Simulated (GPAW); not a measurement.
# Electron bands of KBr

KBr (space group Pm3̄m, No. 221), with a = 4.043 Å. The plot shows bands computed with LDA in GPAW (a plane-wave cutoff of 450 eV). Dots are the computed points. Zero is the top of the valence band.

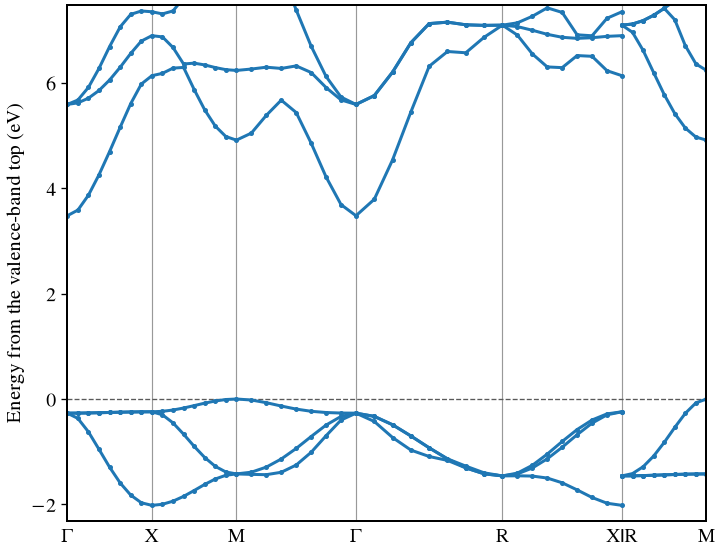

## Read from the plot

1. Where on the path does the valence band peak?
2. Where is the bottom of the conduction band?
3. Is the gap on this path direct, and how large is it?

## Answers

1. At M.
2. At Γ.
3. Indirect, 3.48 eV; the smallest vertical gap is 3.75 eV.

LDA as a rule gives too small a gap, so the measured one is probably larger. Spin–orbit coupling isn't included. This is not the usual form of KBr, which has the space group Fm3̄m.

Measured cost of this study's runs, whether or not they are used above (GPAW, LDA, KBr, 2 atoms, cutoff 450 eV), all on 4 MPI ranks of Arm Neoverse V2, shared host:

| run | k-mesh | wall time |
| --- | --- | --- |
| SCF | 6×6×6 | 3.3 s |
| bands | – | 4.4 s |

Each time is that of one step. Some steps read the files of earlier runs, which need not all be listed here.
